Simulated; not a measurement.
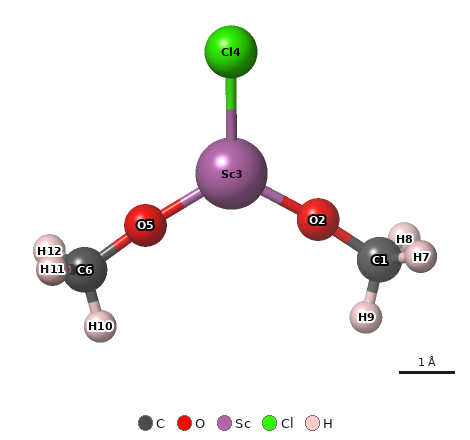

Figure 1. The input geometry (ball-and-stick view, seen at a tilt; atoms are numbered from 1 in the order of the input). Sticks mark near contacts.

## Molecular dynamics, with input and output: C₂H₆ClO₂Sc (part 1 of 2)

- system: C₂H₆ClO₂Sc, SMILES C[O][Sc]([Cl])[O]C
- method: RKS BLYP-d3bj/def2-SVP

The geometry comes from this level: PBE0-D4/def2-TZVP. Figures and captions count atoms from 1; the log counts them from 0 in places.

## The program's output
```
Functional definition: BLYP
  name "BLYP"
  cite "Becke, Phys. Rev. A 38, 3098 (1988) doi:10.1103/PhysRevA.38.3098"
  cite "Lee, Yang & Parr, Phys. Rev. B 37, 785 (1988) doi:10.1103/PhysRevB.37.785"
  parameter beta = 0.0042
  parameter a = 0.04918
  parameter b = 0.132
  parameter c = 0.2533
  parameter d = 0.349
  exchange = b88_x(beta = beta)
  correlation = lyp_c(a = a, b = b, c = c, d = d)
1527 factors; their error is unknown
mean field evaluation 1: about -39464.3723 eV, gradient 8.8e1 eV
mean field evaluation 2: about -39052.0460 eV, gradient 4.3e2 eV
mean field evaluation 4: about -39477.8411 eV, gradient 3.4e1 eV
mean field evaluation 8: about -39481.0654 eV, gradient 1.3e-1 eV
mean field evaluation 16: about -39481.0136 eV, gradient 1.1e-3 eV
mean field -39481.01358256 eV, -1450.9004879668 hartree, gradient 4.0e-5 eV, S^2 0.000000; 0 other end points of the search recorded, 0 dependent functions left out
the calculation of the forces begins
reference -39481.01406583 eV, -1450.9005057269 hartree; 36, 36 occupied and 99, 99 virtual orbitals, 1527 factors
md step     0: t =     0.00 fs  T =   500.0 K  F+E_penalty+E_count = -39481.48525927 eV  E_kin = 0.646300 eV  conserved = -39480.83895928 eV  (30 SCF iters)
these checks for a lower state are left out or cut short: starts, cluster_reference, orbital_swaps, neighbouring_geometries, increment
1527 factors; their error is unknown
mean field -39480.98370605 eV, -1450.8993900255 hartree, gradient 2.1e-5 eV, S^2 0.000000; 0 other end points of the search recorded, 0 dependent functions left out
[... from here on the field's lines of each further geometry are left out, up to the last ...]
md step     1: t =     1.00 fs  T =   477.3 K  F+E_penalty+E_count = -39481.45489384 eV  E_kin = 0.616943 eV  conserved = -39480.83795090 eV  (33 SCF iters, 3 dispersion substeps)
md step     2: t =     2.00 fs  T =   417.5 K  F+E_penalty+E_count = -39481.37559477 eV  E_kin = 0.539702 eV  conserved = -39480.83589307 eV  (33 SCF iters, 3 dispersion substeps)
md step     3: t =     3.00 fs  T =   342.6 K  F+E_penalty+E_count = -39481.27773794 eV  E_kin = 0.442875 eV  conserved = -39480.83486329 eV  (33 SCF iters, 3 dispersion substeps)
md step     4: t =     4.00 fs  T =   267.8 K  F+E_penalty+E_count = -39481.17995121 eV  E_kin = 0.346208 eV  conserved = -39480.83374338 eV  (33 SCF iters, 3 dispersion substeps)
md step     5: t =     5.00 fs  T =   207.2 K  F+E_penalty+E_count = -39481.10015518 eV  E_kin = 0.267862 eV  conserved = -39480.83229274 eV  (33 SCF iters, 3 dispersion substeps)
md step     6: t =     6.00 fs  T =   175.5 K  F+E_penalty+E_count = -39481.05879606 eV  E_kin = 0.226862 eV  conserved = -39480.83193454 eV  (34 SCF iters, 3 dispersion substeps)
md step     7: t =     7.00 fs  T =   176.4 K  F+E_penalty+E_count = -39481.06091041 eV  E_kin = 0.228016 eV  conserved = -39480.83289419 eV  (34 SCF iters, 3 dispersion substeps)
md step     8: t =     8.00 fs  T =   201.3 K  F+E_penalty+E_count = -39481.09376316 eV  E_kin = 0.260171 eV  conserved = -39480.83359196 eV  (34 SCF iters, 3 dispersion substeps)
md step     9: t =     9.00 fs  T =   243.6 K  F+E_penalty+E_count = -39481.14825438 eV  E_kin = 0.314932 eV  conserved = -39480.83332218 eV  (34 SCF iters, 3 dispersion substeps)
md step    10: t =    10.00 fs  T =   303.4 K  F+E_penalty+E_count = -39481.22641003 eV  E_kin = 0.392190 eV  conserved = -39480.83421969 eV  (33 SCF iters, 3 dispersion substeps)
md step    11: t =    11.00 fs  T =   368.1 K  F+E_penalty+E_count = -39481.31286033 eV  E_kin = 0.475838 eV  conserved = -39480.83702218 eV  (33 SCF iters, 3 dispersion substeps)
md step    12: t =    12.00 fs  T =   409.7 K  F+E_penalty+E_count = -39481.36779951 eV  E_kin = 0.529522 eV  conserved = -39480.83827749 eV  (32 SCF iters, 3 dispersion substeps)
md step    13: t =    13.00 fs  T =   414.3 K  F+E_penalty+E_count = -39481.37253148 eV  E_kin = 0.535563 eV  conserved = -39480.83696802 eV  (33 SCF iters, 3 dispersion substeps)
md step    14: t =    14.00 fs  T =   392.7 K  F+E_penalty+E_count = -39481.34364716 eV  E_kin = 0.507649 eV  conserved = -39480.83599779 eV  (33 SCF iters, 3 dispersion substeps)
md step    15: t =    15.00 fs  T =   356.7 K  F+E_penalty+E_count = -39481.29671820 eV  E_kin = 0.461131 eV  conserved = -39480.83558758 eV  (33 SCF iters, 3 dispersion substeps)
md step    16: t =    16.00 fs  T =   313.8 K  F+E_penalty+E_count = -39481.24012954 eV  E_kin = 0.405634 eV  conserved = -39480.83449532 eV  (34 SCF iters, 3 dispersion substeps)
md step    17: t =    17.00 fs  T =   275.3 K  F+E_penalty+E_count = -39481.18946797 eV  E_kin = 0.355811 eV  conserved = -39480.83365666 eV  (33 SCF iters, 3 dispersion substeps)
md step    18: t =    18.00 fs  T =   249.5 K  F+E_penalty+E_count = -39481.15643555 eV  E_kin = 0.322454 eV  conserved = -39480.83398204 eV  (34 SCF iters, 3 dispersion substeps)
md step    19: t =    19.00 fs  T =   234.4 K  F+E_penalty+E_count = -39481.13740667 eV  E_kin = 0.302990 eV  conserved = -39480.83441703 eV  (33 SCF iters, 3 dispersion substeps)
the calculation of the forces begins
reference -39480.65869636 eV, -1450.8874461398 hartree; 36, 36 occupied and 99, 99 virtual orbitals, 1527 factors
1527 factors; their error is unknown
mean field evaluation 192: about -39480.6959 eV, gradient 2.9e0 eV
mean field -39480.65821078 eV, -1450.8874282948 hartree, gradient 2.4e-5 eV, S^2 0.000000; 1 other end points of the search recorded, 0 dependent functions left out
the calculation of the forces begins
reference -39480.65869636 eV, -1450.8874461398 hartree; 36, 36 occupied and 99, 99 virtual orbitals, 1527 factors
md step    20: t =    20.00 fs  T =   227.5 K  F+E_penalty+E_count = -39481.12788466 eV  E_kin = 0.294095 eV  conserved = -39480.83379002 eV  (34 SCF iters, 3 dispersion substeps)
```

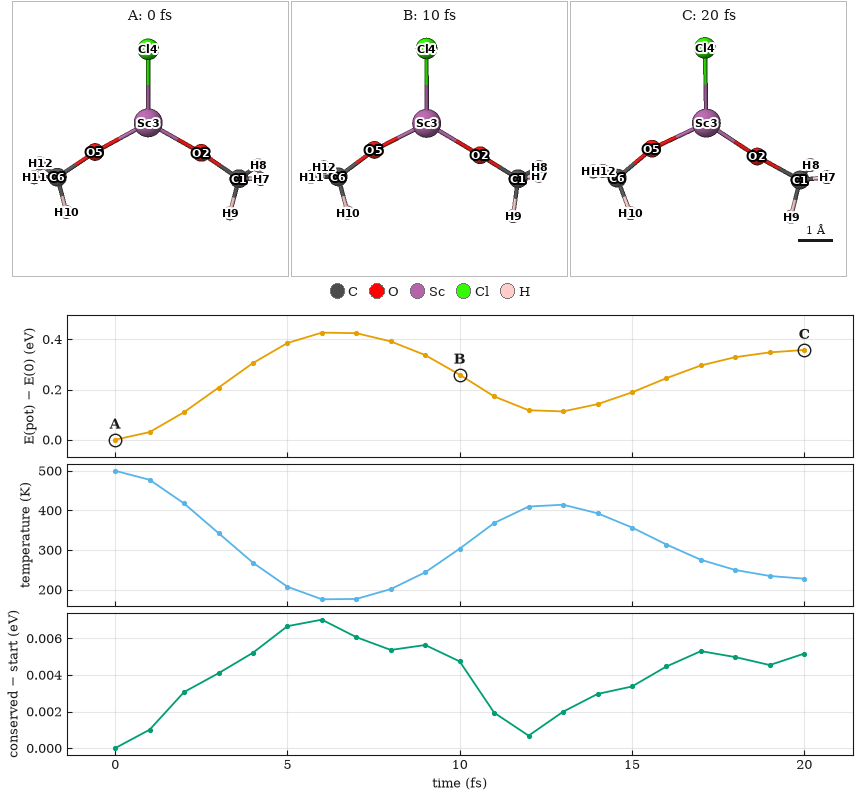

Figure 2. Frames of the molecular dynamics (ball-and-stick, seen at a tilt) above the curves, on which the letters mark them. The trajectory kept here has 21 frames over 20 fs. The temperature starts at 500 K, ranges from 176 to 500 K and averages 322 K over the second half. The potential energy ends 0.357 eV above its first value. The conserved quantity stays within 0.007 eV. After an unweighted best fit of the last frame on the first, the root-mean-square displacement is 0.18 Å.

```
Total energy: -39481.12837025 eV, -1450.9047063367 hartree
Atom 0 at    -2.369093     1.590969     0.134844 Å, force     1.466249    -2.537105    -1.886414 eV/Å
Atom 1 at    -1.238084     0.724207     0.553411 Å, force    -1.443378     1.842667    -0.029209 eV/Å
Atom 2 at     0.071711    -0.422257     1.164580 Å, force    -0.114552    -0.217421     0.872441 eV/Å
Atom 3 at     0.223316    -1.283282     3.375297 Å, force    -0.082564     0.154981    -0.268426 eV/Å
Atom 4 at     1.351405    -0.986917    -0.017978 Å, force    -0.483301    -0.273041    -0.095946 eV/Å
Atom 5 at     2.185450    -1.166874    -1.128936 Å, force    -0.616691     1.302037     0.588423 eV/Å
Atom 6 at    -2.682640     2.398987     0.795051 Å, force     0.308303     0.389972     0.626475 eV/Å
Atom 7 at    -3.194070     0.850317     0.014519 Å, force    -0.285740     0.506131     0.030982 eV/Å
Atom 8 at    -2.124202     1.960164    -0.929343 Å, force    -0.324942     0.009344     1.181236 eV/Å
Atom 9 at     2.037431    -0.287913    -1.816822 Å, force     0.249776    -0.587469    -0.193667 eV/Å
Atom 10 at     3.170723    -1.124785    -0.689305 Å, force     1.393735    -0.135614    -0.338048 eV/Å
Atom 11 at     2.011432    -2.132141    -1.607399 Å, force    -0.066896    -0.454482    -0.487847 eV/Å
Dipole moment:    -0.134632     0.352240    -0.762540 e Å
```

## Trajectory as extended XYZ (Å, eV, eV/Å), 21 frames, from step=0 to step=20
```
12
Properties=species:S:1:pos:R:3:forces:R:3 step=0 time_fs=0.0 energy=-39481.48526 temperature=500.0
C    -2.2790    1.5436    0.1644    0.1426  -0.1102   0.0520
O    -1.3013    0.6902    0.6556    0.1719  -0.1677   0.1253
Sc    0.0690   -0.4393    1.1605    0.0164  -0.1173   0.3111
Cl    0.1935   -1.2487    3.3457    0.0058  -0.0380   0.1022
O     1.3425   -0.9134   -0.0891   -0.1572   0.0322   0.2182
C     2.2397   -1.1973   -1.1089   -0.1267   0.0528   0.1278
H    -2.3759    2.4296    0.8019   -0.1139   0.5160   0.3060
H    -3.2527    1.0416    0.1367   -0.5696  -0.2109  -0.0406
H    -2.0381    1.8773   -0.8518    0.0582   0.2322  -0.5649
H     2.0279   -0.5959   -2.0007   -0.0496   0.2940  -0.5362
H     3.2671   -0.9876   -0.7905    0.5949   0.0890   0.1050
H     2.1844   -2.2551   -1.3898    0.0273  -0.5722  -0.2059
12
Properties=species:S:1:pos:R:3:forces:R:3 step=1 time_fs=1.0 energy=-39481.45489 temperature=477.3
C    -2.2782    1.5327    0.1594   -0.2564   0.7467   1.0308
O    -1.3031    0.6997    0.6499    0.5964  -0.7670   0.1892
Sc    0.0714   -0.4393    1.1582   -0.3055   0.0526   0.4910
Cl    0.1951   -1.2506    3.3476    0.0043  -0.0161   0.0369
O     1.3385   -0.9169   -0.0837    0.0972   0.0599   0.1035
C     2.2324   -1.1902   -1.1003    0.4994  -0.6146  -0.1647
H    -2.3582    2.4254    0.8240   -0.2156   0.1068  -0.0651
H    -3.2656    1.0582    0.1303   -0.5356  -0.3245  -0.0046
H    -2.0510    1.8987   -0.8282    0.2557   0.3656  -1.2192
H     2.0369   -0.5998   -1.9980   -0.1853   0.4898  -0.5860
H     3.2929   -1.0016   -0.8162    0.0009   0.0249   0.1736
H     2.1676   -2.2566   -1.4113    0.0446  -0.1243   0.0147
12
Properties=species:S:1:pos:R:3:forces:R:3 step=2 time_fs=2.0 energy=-39481.37559 temperature=417.5
C    -2.2776    1.5224    0.1553   -0.7200   1.5475   1.5186
O    -1.3046    0.7088    0.6443    0.9865  -1.3182   0.2414
Sc    0.0737   -0.4392    1.1561   -0.6086   0.2061   0.6844
Cl    0.1966   -1.2525    3.3496    0.0026   0.0056  -0.0273
O     1.3345   -0.9204   -0.0782    0.3523   0.0739  -0.0269
C     2.2255   -1.1836   -1.0919    1.0604  -1.1203  -0.6776
H    -2.3425    2.4222    0.8454   -0.3271  -0.2359  -0.4012
H    -3.2835    1.0717    0.1239   -0.3018  -0.3429   0.0312
H    -2.0614    1.9236   -0.8162    0.3375   0.3654  -1.4142
H     2.0442   -0.5990   -2.0009   -0.2615   0.5322  -0.4213
H     3.3188   -1.0153   -0.8403   -0.5867  -0.0192   0.2533
H     2.1513   -2.2592   -1.4326    0.0664   0.3058   0.2397
12
Properties=species:S:1:pos:R:3:forces:R:3 step=3 time_fs=3.0 energy=-39481.27774 temperature=342.6
C    -2.2776    1.5134    0.1524   -1.1437   2.3097   1.3732
O    -1.3055    0.7171    0.6389    1.3183  -1.7912   0.2807
Sc    0.0759   -0.4391    1.1540   -0.8804   0.3372   0.8801
Cl    0.1981   -1.2544    3.3516    0.0007   0.0262  -0.0877
O     1.3307   -0.9238   -0.0728    0.5904   0.0759  -0.1555
C     2.2194   -1.1778   -1.0841    1.4324  -1.3873  -1.3386
H    -2.3300    2.4167    0.8630   -0.4371  -0.4318  -0.6302
H    -3.3043    1.0820    0.1177    0.0536  -0.3091   0.0582
H    -2.0685    1.9521   -0.8178    0.2866   0.1500  -1.0709
H     2.0490   -0.5930   -2.0078   -0.2857   0.4449  -0.0881
H     3.3390   -1.0292   -0.8620   -1.0179  -0.0248   0.3594
H     2.1356   -2.2589   -1.4516    0.0829   0.6004   0.4194
12
Properties=species:S:1:pos:R:3:forces:R:3 step=4 time_fs=4.0 energy=-39481.17995 temperature=267.8
C    -2.2785    1.5062    0.1506   -1.4617   2.9721   0.8246
O    -1.3055    0.7243    0.6336    1.5700  -2.1603   0.3021
Sc    0.0779   -0.4390    1.1522   -1.1120   0.4438   1.0651
Cl    0.1996   -1.2563    3.3535   -0.0013   0.0448  -0.1416
O     1.3273   -0.9272   -0.0674    0.7989   0.0688  -0.2689
C     2.2145   -1.1732   -1.0773    1.5765  -1.4338  -1.9907
H    -2.3217    2.4071    0.8745   -0.5324  -0.4668  -0.7296
H    -3.3247    1.0893    0.1121    0.4154  -0.2697   0.0715
H    -2.0730    1.9820   -0.8296    0.1613  -0.2132  -0.4313
H     2.0511   -0.5829   -2.0156   -0.2777   0.2969   0.2941
H     3.3495   -1.0433   -0.8802   -1.2243   0.0059   0.4826
H     2.1206   -2.2528   -1.4667    0.0874   0.7114   0.5221
12
Properties=species:S:1:pos:R:3:forces:R:3 step=5 time_fs=5.0 energy=-39481.10016 temperature=207.2
C    -2.2806    1.5014    0.1494   -1.6352   3.4027   0.1879
O    -1.3046    0.7302    0.6285    1.7216  -2.4030   0.2993
Sc    0.0797   -0.4387    1.1506   -1.2988   0.5260   1.2279
Cl    0.2011   -1.2582    3.3554   -0.0034   0.0609  -0.1866
O     1.3244   -0.9306   -0.0622    0.9704   0.0556  -0.3602
C     2.2108   -1.1698   -1.0721    1.4884  -1.3046  -2.4843
H    -2.3185    2.3931    0.8790   -0.6033  -0.3492  -0.6949
H    -3.3410    1.0940    0.1072    0.6887  -0.2536   0.0695
H    -2.0758    2.0098   -0.8456    0.0316  -0.5802   0.1942
H     2.0505   -0.5699   -2.0205   -0.2532   0.1546   0.6092
H     3.3482   -1.0574   -0.8938   -1.1829   0.0630   0.6078
H     2.1065   -2.2400   -1.4767    0.0763   0.6276   0.5301
12
Properties=species:S:1:pos:R:3:forces:R:3 step=6 time_fs=6.0 energy=-39481.05880 temperature=175.5
C    -2.2840    1.4993    0.1485   -1.6324   3.5026  -0.3627
O    -1.3027    0.7346    0.6236    1.7580  -2.5024   0.2687
Sc    0.0812   -0.4383    1.1493   -1.4398   0.5854   1.3613
Cl    0.2027   -1.2601    3.3572   -0.0056   0.0741  -0.2218
O     1.3220   -0.9339   -0.0572    1.1015   0.0377  -0.4275
C     2.2084   -1.1674   -1.0689    1.1696  -1.0337  -2.7280
H    -2.3211    2.3757    0.8769   -0.6443  -0.0922  -0.5259
H    -3.3508    1.0962    0.1030    0.8185  -0.2717   0.0534
H    -2.0784    2.0321   -0.8597   -0.0656  -0.8479   0.6349
H     2.0474   -0.5554   -2.0196   -0.2198   0.0581   0.7884
H     3.3356   -1.0709   -0.9016   -0.8872   0.1351   0.7236
H     2.0932   -2.2211   -1.4816    0.0471   0.3548   0.4358
12
Properties=species:S:1:pos:R:3:forces:R:3 step=7 time_fs=7.0 energy=-39481.06091 temperature=176.4
C    -2.2888    1.5001    0.1472   -1.4365   3.2544  -0.7771
O    -1.2997    0.7376    0.6188    1.6732  -2.4507   0.2121
Sc    0.0824   -0.4378    1.1482   -1.5359   0.6232   1.4629
Cl    0.2042   -1.2619    3.3590   -0.0079   0.0844  -0.2473
O     1.3203   -0.9372   -0.0525    1.1904   0.0156  -0.4729
C     2.2068   -1.1658   -1.0679    0.6412  -0.6568  -2.6940
H    -2.3298    2.3574    0.8698   -0.6536   0.2739  -0.2358
H    -3.3527    1.0959    0.0992    0.7856  -0.3250   0.0259
H    -2.0816    2.0462   -0.8677   -0.1206  -0.9783   0.8498
H     2.0423   -0.5404   -2.0112   -0.1800   0.0245   0.8084
H     3.3146   -1.0830   -0.9025   -0.3571   0.2092   0.8214
H     2.0803   -2.1988   -1.4824    0.0011  -0.0743   0.2466
```

Time and hardware: the run behind this (12 atoms in its input) took 40 s (wall time) on 4 threads of Arm Neoverse V2. Launch command: `dft run in.yaml --threads 4 --pin off --events-out ev --progress --plain --max-ram 11315MiB`. The host was shared, so the time is rough. The program was a development build.
